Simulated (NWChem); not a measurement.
**C2H3N (isocyanomethane) at HF/3-21G**

Wanted: energy and forces of C2H3N (isocyanomethane). 

Program for the calculation: NWChem 7.3.0.

**What was measured.**

NIST CCCBDB quotes, for the gas: dipole moment 3.85 D.

How close the calculation comes is told below.

### 1 The molecule

C2H3N has 6 atoms, charge 0, and is taken as a singlet. As SMILES, `[C-]#[N+]C`. The coordinates come from a PBE0-D4/def2-TZVP relaxation.

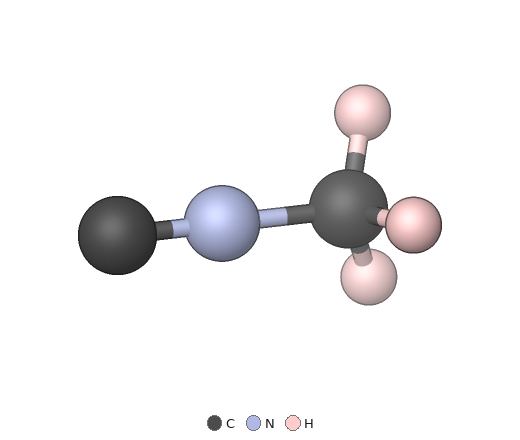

Viewed from a chosen angle; carbon dark grey, nitrogen light blue, hydrogen pink.

### 2 Energy and gradient at HF/3-21G

The input, m1.nw:

```
start m1
memory stack 880 mb heap 220 mb global 1100 mb
geometry units au noautosym nocenter noautoz
 C    1.51072265  -3.25637606   1.67059348
 N    0.67124962  -1.44715227   0.74239781
 C   -0.34491281   0.74339936  -0.38138453
 H   -2.13686451   0.29526971  -1.29640881
 H    0.96536659   1.47993901  -1.79202728
 H   -0.66558044   2.18492024   1.05681044
end
basis "ao basis" spherical bse
 * library 3-21G
end
scf
 thresh 1e-08
 maxiter 80
end
task scf gradient
```

On the command line:

```console
$ nwchem m1.nw > m1.out
```

Standard output:

```text
Northwest Computational Chemistry Package (NWChem) 7.3.0
             --------------------------------------------------------

           Job information
           ---------------

    nwchem branch   = 7.3.0
    use scalapack   = T
    input           = m1.nw
    prefix          = m1.
    data base       = ./m1.db
    status          = startup
    nproc           =        1

           Memory information
           ------------------

    heap     =     28835836 doubles =      220.0 Mbytes
    stack    =    115343361 doubles =      880.0 Mbytes
    global   =    144179200 doubles =     1100.0 Mbytes (distinct from heap & stack)
    total    =    288358397 doubles =     2200.0 Mbytes
    verify   = yes
    hardfail = no

           Directory information
           ---------------------

  0 permanent = .
  0 scratch   = .

                                NWChem Input Module
                                -------------------

                             Geometry "geometry" -> ""
                             -------------------------

 Output coordinates in a.u. (scale by  1.000000000 to convert to a.u.)

  No.       Tag          Charge          X              Y              Z
 ---- ---------------- ---------- -------------- -------------- --------------
    1 C                    6.0000     1.51072265    -3.25637606     1.67059348
    2 N                    7.0000     0.67124962    -1.44715227     0.74239781
    3 C                    6.0000    -0.34491281     0.74339936    -0.38138453
    4 H                    1.0000    -2.13686451     0.29526971    -1.29640881
    5 H                    1.0000     0.96536659     1.47993901    -1.79202728
    6 H                    1.0000    -0.66558044     2.18492024     1.05681044

      Atomic Mass
      -----------

      C                 12.000000
      N                 14.003070
      H                  1.007825

 Effective nuclear repulsion energy (a.u.)      60.3515969683

            Nuclear Dipole moment (a.u.)
            ----------------------------
        X                 Y               Z
 ---------------- ---------------- ----------------
     9.8565280200   -21.2477971300    10.9004127200

            XYZ format geometry
            -------------------
     6
 geometry
 C                     0.79944006    -1.72320013     0.88404006
 N                     0.35521003    -0.76580006     0.39286003
 C                    -0.18252001     0.39339003    -0.20182002
 H                    -1.13078008     0.15625001    -0.68603005
 H                     0.51085004     0.78315005    -0.94830007
 H                    -0.35221003     1.15621008     0.55924004

 ==============================================================================
                                internuclear distances
 ------------------------------------------------------------------------------
       center one      |      center two      | atomic units |       a.u.
 ------------------------------------------------------------------------------
    2 N                |   1 C                |     2.19990  |     2.19990
    3 C                |   2 N                |     2.66345  |     2.66345
    4 H                |   3 C                |     2.06135  |     2.06135
    5 H                |   3 C                |     2.06137  |     2.06137
    6 H                |   3 C                |     2.06136  |     2.06136
 ------------------------------------------------------------------------------
                         number of included internuclear distances:          5
 ==============================================================================

 ==============================================================================
                                 internuclear angles
 ------------------------------------------------------------------------------
        center 1       |       center 2       |       center 3       |  degrees
 ------------------------------------------------------------------------------
    1 C                |   2 N                |   3 C                |   180.00
    2 N                |   3 C                |   4 H                |   109.89
    2 N                |   3 C                |   5 H                |   109.88
    2 N                |   3 C                |   6 H                |   109.88
    4 H                |   3 C                |   5 H                |   109.05
    4 H                |   3 C                |   6 H                |   109.06
    5 H                |   3 C                |   6 H                |   109.05
 ------------------------------------------------------------------------------
                            number of included internuclear angles:          7
 ==============================================================================

 Summary of "ao basis" -> "" (spherical)
 ------------------------------------------------------------------------------
       Tag                 Description            Shells   Functions and Types
 ---------------- ------------------------------  ------  ---------------------
 *                           3-21G                    on all atoms

                      Basis "ao basis" -> "ao basis" (spherical)
                      -----
  [basis functions not shown]

[... 50 lines left out ...]
         Quadratically convergent ROHF
[... 1 line left out ...]
 Convergence threshold     :          1.000E-08
[... 1 line left out ...]
 Final Fock-matrix accuracy:          1.000E-10
[... 11 lines left out ...]
       Final RHF  results
[... 2 lines left out ...]
         Total SCF energy =   -131.158620286384
      One-electron energy =   -295.632203062940
      Two-electron energy =    104.121985808257
 Nuclear repulsion energy =     60.351596968299
[... 3 lines left out ...]
             Final eigenvalues
[... 25 lines left out ...]
                       ROHF Final Molecular Orbital Analysis
[... 82 lines left out ...]
 Vector   12  Occ=0.000000D+00  E= 2.128923D-01
              MO Center=  5.9D-01, -1.0D+00,  5.4D-01, r^2= 3.0D+00
   Bfn.  Coefficient  Atom+Function         Bfn.  Coefficient  Atom+Function
  ----- ------------  ---------------      ----- ------------  ---------------
    31      0.658213  5 H  s                  9     -0.524651  1 C  pz
    33     -0.483731  6 H  s                  7      0.476404  1 C  px
    27      0.363955  3 C  pz                18      0.346632  2 N  pz
[... 4 lines of this table left out ...]
              MO Center=  4.1D-01, -1.1D+00,  5.7D-01, r^2= 3.0D+00
   Bfn.  Coefficient  Atom+Function         Bfn.  Coefficient  Atom+Function
  ----- ------------  ---------------      ----- ------------  ---------------
    29      0.659239  4 H  s                 33     -0.480739  6 H  s
     7     -0.451772  1 C  px                 8     -0.401227  1 C  py
     9     -0.373442  1 C  pz                25      0.313435  3 C  px
[... 4 lines of this table left out ...]
              MO Center= -3.3D-01,  7.1D-01, -3.7D-01, r^2= 3.2D+00
   Bfn.  Coefficient  Atom+Function         Bfn.  Coefficient  Atom+Function
  ----- ------------  ---------------      ----- ------------  ---------------
    24      2.213702  3 C  s                 29     -1.110889  4 H  s
    31     -1.110773  5 H  s                 33     -1.110816  6 H  s
    26      0.519149  3 C  py                27     -0.266339  3 C  pz
    25     -0.240845  3 C  px                19     -0.157921  3 C  s

 Vector   15  Occ=0.000000D+00  E= 3.482148D-01
              MO Center=  2.4D-01,  4.0D-01, -2.1D-01, r^2= 3.6D+00
   Bfn.  Coefficient  Atom+Function         Bfn.  Coefficient  Atom+Function
  ----- ------------  ---------------      ----- ------------  ---------------
    31      1.542059  5 H  s                 33     -1.106995  6 H  s
    27      0.999011  3 C  pz                25     -0.935346  3 C  px
    29     -0.435068  4 H  s                 18     -0.369929  2 N  pz
[... 4 lines of this table left out ...]
              MO Center= -4.9D-01,  1.4D-01, -7.0D-02, r^2= 3.6D+00
   Bfn.  Coefficient  Atom+Function         Bfn.  Coefficient  Atom+Function
  ----- ------------  ---------------      ----- ------------  ---------------
    29      1.529483  4 H  s                 33     -1.141521  6 H  s
    25      0.854632  3 C  px                26      0.776022  3 C  py
    27      0.739281  3 C  pz                31     -0.387942  5 H  s
[... 4 lines of this table left out ...]
              MO Center= -1.6D-01,  3.4D-01, -1.7D-01, r^2= 2.0D+00
   Bfn.  Coefficient  Atom+Function         Bfn.  Coefficient  Atom+Function
  ----- ------------  ---------------      ----- ------------  ---------------
    15      1.546261  2 N  s                 24     -1.368937  3 C  s
    26      1.247277  3 C  py                17      0.821360  2 N  py
    27     -0.639941  3 C  pz                25     -0.578966  3 C  px
[... 4 lines of this table left out ...]
              MO Center=  8.5D-01, -1.8D+00,  9.5D-01, r^2= 2.5D+00
   Bfn.  Coefficient  Atom+Function         Bfn.  Coefficient  Atom+Function
  ----- ------------  ---------------      ----- ------------  ---------------
     6      2.462270  1 C  s                 15     -2.155171  2 N  s
     8      1.881648  1 C  py                17      1.306622  2 N  py
     9     -0.965355  1 C  pz                 7     -0.873090  1 C  px
[... 4 lines of this table left out ...]
              MO Center= -6.0D-02,  1.3D-01, -6.6D-02, r^2= 2.0D+00
   Bfn.  Coefficient  Atom+Function         Bfn.  Coefficient  Atom+Function
  ----- ------------  ---------------      ----- ------------  ---------------
    26      1.023506  3 C  py                22     -0.733669  3 C  py
    17      0.664352  2 N  py                24     -0.533073  3 C  s
    27     -0.525091  3 C  pz                25     -0.474899  3 C  px
[... 4 lines of this table left out ...]
              MO Center= -7.8D-03, -2.3D-01,  1.5D-01, r^2= 3.0D+00
   Bfn.  Coefficient  Atom+Function         Bfn.  Coefficient  Atom+Function
  ----- ------------  ---------------      ----- ------------  ---------------
    25      0.993777  3 C  px                27     -0.840937  3 C  pz
    21     -0.501148  3 C  px                30     -0.500267  5 H  s
     7      0.434404  1 C  px                23      0.424107  3 C  pz
[... 4 lines of this table left out ...]
              MO Center=  2.0D-01, -1.8D-01,  5.7D-02, r^2= 3.0D+00
   Bfn.  Coefficient  Atom+Function         Bfn.  Coefficient  Atom+Function
  ----- ------------  ---------------      ----- ------------  ---------------
    27      0.828630  3 C  pz                26      0.740192  3 C  py
    25      0.679099  3 C  px                28      0.459728  4 H  s
    23     -0.417850  3 C  pz                32     -0.406728  6 H  s
    22     -0.373304  3 C  py                 9      0.362229  1 C  pz
    21     -0.342443  3 C  px                 5     -0.331392  1 C  pz

 center of mass
 --------------
 x =   0.52497280 y =  -1.13168628 z =   0.58057126

 moments of inertia (a.u.)
 ------------------
         152.949921431851          52.000846062827         -26.677674519486
          52.000846062827          64.986532591208          57.503663592367
         -26.677674519486          57.503663592367         147.573910584357

  Mulliken analysis of the total density
  --------------------------------------

    Atom       Charge   Shell Charges
 -----------   ------   -------------------------------------------------------
    1 C    6     5.68   1.99  0.45  1.25  1.22  0.78
    2 N    7     7.76   1.99  0.40  1.87  1.20  2.30
    3 C    6     6.30   1.99  0.37  1.60  1.04  1.31
    4 H    1     0.75   0.47  0.28
    5 H    1     0.75   0.47  0.28
    6 H    1     0.75   0.47  0.28

       Multipole analysis of the density wrt the origin
       ------------------------------------------------

     L   x y z        total         open         nuclear
     -   - - -        -----         ----         -------
     0   0 0 0     -0.000000      0.000000     22.000000

     1   1 0 0     -0.523163      0.000000      9.856528
[... 8 lines of this table left out ...]
     2   0 0 2    -14.214252      0.000000     27.484988

                              NWChem Gradients Module
                              -----------------------

  wavefunction    =   RHF

                         RHF ENERGY GRADIENTS

    atom               coordinates                        gradient
                 x          y          z           x          y          z
   1 C       1.510723  -3.256376   1.670593    0.004088  -0.008804   0.004517
   2 N       0.671250  -1.447152   0.742398   -0.009903   0.021346  -0.010951
   3 C      -0.344913   0.743399  -0.381385    0.007736  -0.016702   0.008568
   4 H      -2.136865   0.295270  -1.296409   -0.005689  -0.002005  -0.002763
   5 H       0.965367   1.479939  -1.792027    0.004584   0.001914  -0.004402
   6 H      -0.665580   2.184920   1.056810   -0.000816   0.004250   0.005031

                 ----------------------------------------
                 |  Time  |  1-e(secs)   |  2-e(secs)   |
                 ----------------------------------------
                 |  CPU   |       0.00   |       0.06   |
                 ----------------------------------------
                 |  WALL  |       0.00   |       0.06   |
                 ----------------------------------------

 Task  times  cpu:        0.3s     wall:        0.3s
 Total times  cpu:        0.4s     wall:        0.4s
```

It took 0.83 s on 1 thread of Intel Xeon 6975P-C (Granite Rapids), shared host; peak memory 0.1 GiB.

### 3 Results

At HF/3-21G:

| quantity | value |
| --- | --- |
| total energy | -131.15862 Eh |
| dipole moment | 3.49 D |
| HOMO energy | -12.44 eV |
| LUMO energy | 5.79 eV |
| HOMO–LUMO gap | 18.23 eV |
| largest force on an atom | 1.335 eV/Å |

The largest force is 1.33 eV/Å: the shape isn't a stationary point for this species at this level. The measured dipole moment is 3.85 D (NIST CCCBDB); the computed value is 0.36 D (9 %) too low.
